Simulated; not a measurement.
Single-point calculation of Pb (charge −0.1)

The run: single-point calculation of Pb (1 atom in the cell, total charge −0.1). Method and program: DFT PBE, scalar-relativistic, plane waves, PAW, no spin polarisation.

The structure derives from a Materials Project entry.

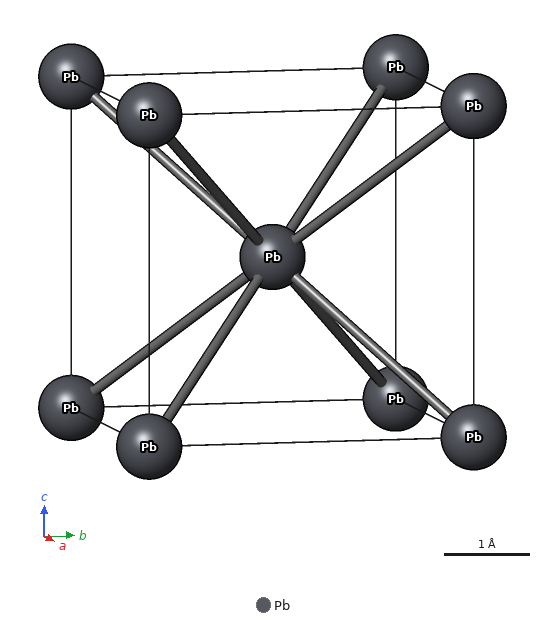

Figure 1. The input geometry (ball-and-stick view of the cell 2 times as large as that of the calculation, set on its symmetry axes, seen slightly off an axis). Near neighbours in the crystal (not all of them lie inside the picture): Pb has 8 Pb at 3.43 Å.

**The input**
```yaml
crystal:
  lattice:
    - [-1.9796595667, 1.9796595667, 1.9796595667]
    - [1.9796595667, -1.9796595667, 1.9796595667]
    - [1.9796595667, 1.9796595667, -1.9796595667]
  atoms:
    - { symbol: Pb, position: [0.0, 0.0, 0.0] }
total_charge: -0.1
basis:
  ecutwfc: 420
  fft_grid_basis: typed
kpoints:
  mp_grid: { grid: [12, 12, 12] }
hamiltonian:
  xc: pbe
  pseudopotentials: { kind: paw }
scf:
  occupations: { method: gaussian, width: 0.05 }
output:
  forces: true
  stress: true
  eigenvalues: true
  bader: true
  write_density: true
  volumetric_format: npy
```

Hardware: 1 thread of Arm Neoverse V1, 112 GiB of memory available, shared host.

Launched with:
```bash
dft run input.yaml --threads 1 --pin off --max-ram 2560MiB --backend cpu --events-out ev --progress --plain --runs-dir out
```

**Output**
```
Engine: dft, aarch64-unknown-linux-gnu
Pseudopotentials: kind: paw
Pseudopotential: Pb, paw, valence charge 14, recommended cutoff 420 eV (normal), Pb.paw
Functional definition: PBE
  parameter kappa = 0.804
  parameter beta = 0.06672455060314922
  exchange = pbe_x(kappa = kappa, mu = beta*pi^2/3)
  correlation = pbe_c(beta = beta)
Crystal: 1 atoms, lattice volume = 31.034 Å³
Basis set: ecut = 420 eV, 603 PW (Γ), exchange–correlation on 48×48×48 points (8 copies of the dense FFT grid, shifted against one another)
Bands: 12, of which v1, the nominal top of the filled ones, is band 7 counted from 1 (6 counted from 0)
Symmetry: 48 space group operations
Space group: Im-3m (ITA 229), of the structure as read, at distance tolerance 3.1e-5 Å
k-points: 72 of 1728
Non-local potential: Pb, projectors of the file, l = 0: 2, l = 1: 2, l = 2: 2, l = 3: 2
PAW form: soft (Blöchl's): semilocal exchange-correlation on the pseudo side does not see the compensation charge
PAW one-centre angular grid: Pb, 590 points (default); XC on 64 Gauss nodes
Initial density: superposition of atomic densities (neutral atoms scaled as one to the charged cell's electrons: chi_scale 0, normalization atom), corrected by the library's trained network
Initial wavefunctions: pseudopotential atomic-orbital guess
Functional: x = pbe(κ = 0.804, μ = 0.2195149727645171), c = pbe(β = 0.06672455060314922)
SCF iter   1: F=—  HF=-11905.336615 eV  |F-HF|=—  |Δ(HF+E_count)|=         —  Δρ=1.49e-2  dr2=7.20e-2  ethr=1.77e-3  ⟨swp⟩=5.9  Hψ=5583  notcnv=0
preconditioner: auto → none  [insulator: Δε(μ)=0.051 eV  Ē_g=20.765 eV  σ=0.050 eV  W_gap=0.53  n_scr=12 (ndim 8)  ℏωp=25.0 eV  f_vac=0.000  D(μ)=0.65/eV (n_scr^D=0)  ε∞_Penn≈2.5]
SCF iter   2: F=—  HF=-11905.300930 eV  |F-HF|=—  |Δ(HF+E_count)|=   3.57e-2  Δρ=1.07e-3  dr2=4.71e-4  ethr=5.11e-4  ⟨swp⟩=3.4  Hψ=2308  notcnv=0  defer=61
SCF iter   3: F=—  HF=-11905.300927 eV  |F-HF|=—  |Δ(HF+E_count)|=   2.70e-6  Δρ=6.48e-4  dr2=5.56e-5  ethr=3.34e-6  ⟨swp⟩=2.1  Hψ=1272  notcnv=0  defer=61
SCF iter   4: F=—  HF=-11905.301051 eV  |F-HF|=—  |Δ(HF+E_count)|=   1.24e-4  Δρ=2.87e-4  dr2=1.03e-5  ethr=3.94e-7  ⟨swp⟩=2.3  Hψ=1044  notcnv=0  defer=61
SCF iter   5: F=—  HF=-11905.301066 eV  |F-HF|=—  |Δ(HF+E_count)|=   1.48e-5  Δρ=5.60e-5  dr2=4.47e-7  ethr=7.31e-8  ⟨swp⟩=2.6  Hψ=1179  notcnv=0  defer=61
SCF iter   6: F=-11905.301066 eV  HF=-11905.301066 eV  |F-HF|=4.59e-9  |Δ(HF+E_count)|=   6.74e-7  Δρ=6.31e-6  dr2=6.13e-9  ethr=7.09e-10  ⟨swp⟩=9.4  Hψ=4614  notcnv=0
SCF 1 converged in 6 iterations: F = -11905.301066 eV  dr2 = 6.13e-9
  greatest PAW one-centre occupation: 0.978 electrons in one spin orbital (limit 2), on the Pb atom at site 0 (counted from 0), in its partial waves of l = 2
```

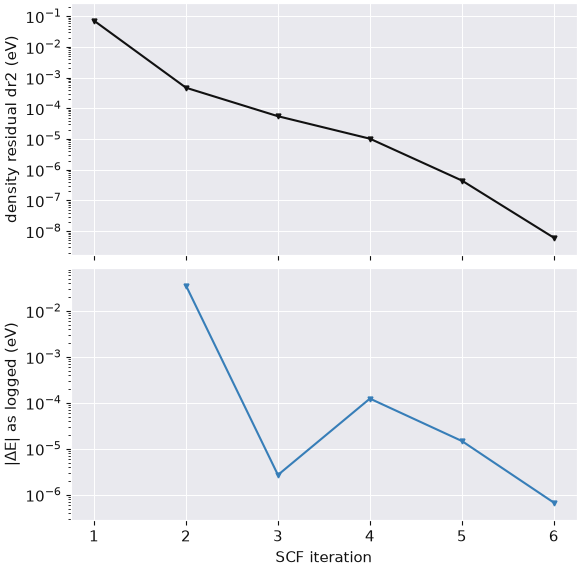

Figure 2. Convergence of the self-consistent field: density residual dr2 and size of the energy change against the SCF iteration. The residual falls at every step.

```
SCF converged after 6 iterations
Free energy (F): -11905.301066 eV
Harris-Foulkes:  -11905.301066 eV  (|F-HF|=4.59e-9)
Internal energy: -11905.300302 eV  (E = F + TS)
E sigma→0 (E₀):  -11905.300684 eV
Entropy (-TS):   -0.000765 eV (-0.765 meV/atom)
Fermi energy:    10.685557 eV
--- Per-component energies (eV) ---
  E_band       = -40.549548
  E_kinetic    = 290.231964
  E_local      = -1029.723762  (includes V_loc(G=0)·N_el)
  E_nonlocal   = 349.806838
  E_hartree    = 408.902215
  E_xc         = -221.711045
  E_vxc        = -133.708236  (∫ρ·V_xc dr)
  E_paw        = -10405.725005  (= ΣΔE_a)
  E_vpaw       = -334.961379  (= ΣTr[D̂ρ^β])
  E_aug_tail   = 0.000045  (compensation charges beyond the density's cutoff)
  E_ewald      = -1297.081552
  E_smearing   = -0.000765  (= −TS)
  E_closure    = 0.000000  (closes the sum)
  E_deformation_potential = -1.570843  (in the stress; not in F)
  Σ components = -11905.301066   (vs F -11905.301066, Δ=0.00e0)
--- Forces (eV/Å), atoms counted from 1 ---
  atom   1  Pb    -0.00000000     0.00000000    -0.00000000
  max |Σ_I F_I| component: 9.86e-32 eV/Å
--- Stress (GPa, compression-positive) ---
        1.047361       0.000000       0.000000
       -0.000000       1.047361       0.000000
       -0.000000      -0.000000       1.047361
  P = ⅓ Tr σ = 1.0474 GPa (10.474 kbar)
--- Band table (eV; the first three rows and the last of 72) ---
  k-point 0: bands = ["-6.4964", "-6.4964", "-6.4964", "-6.2715", "-6.2715", "-1.0132", "18.0291", "18.0291", "18.0291", "21.6142", "21.6142", "21.6142"]
  k-point 1: bands = ["-6.5018", "-6.4898", "-6.4730", "-6.2774", "-6.2720", "-0.8749", "16.6253", "17.5670", "17.8453", "20.7417", "21.2493", "21.4809"]
  k-point 2: bands = ["-6.5164", "-6.4751", "-6.4083", "-6.2914", "-6.2734", "-0.4602", "14.1407", "16.5769", "17.3401", "19.6956", "20.6352", "21.5548"]
  k-point 71: bands = ["-6.5476", "-6.5476", "-6.1661", "-6.1661", "-6.1661", "5.3742", "10.2215", "10.2215", "10.2215", "15.1016", "15.1016", "26.8914"]
--- Bader charges: 1 site ---
  site symbol  charge [e]  shift [e]
     0     Pb     -0.1000     0.0000
  estimated error of the sums over rays = 3.0e-7 e
```

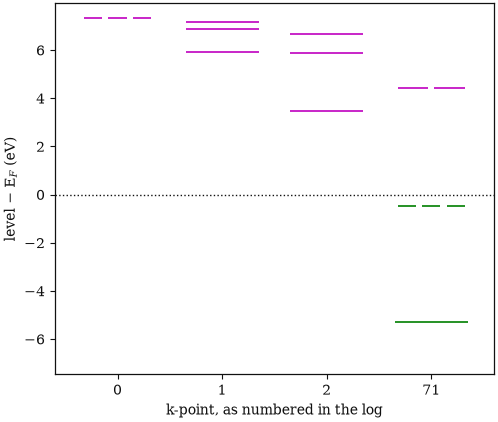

Figure 3. Kohn–Sham levels near the Fermi level (dotted) at the few k-points that the log prints; levels within 0.02 eV of each other stand side by side. The system is metallic on the full mesh.

**Key numbers**

| quantity | value |
| --- | --- |
| outcome | converged |
| space group (tolerance 0.01 Å) | Im-3m (229) |
| electrons treated | 14.100 |
| free energy | −11905.3011 eV |
| Fermi energy | 10.686 eV |
| gap on the k-point mesh | none (metallic) |
| pressure | 1.05 GPa |
| largest force (length of the vector) | under 0.001 eV/Å |
| wall time | 6.4 s |
| peak memory | 0.29 GiB |

**Notes**

Spin–orbit coupling is left out, which matters for Pb.
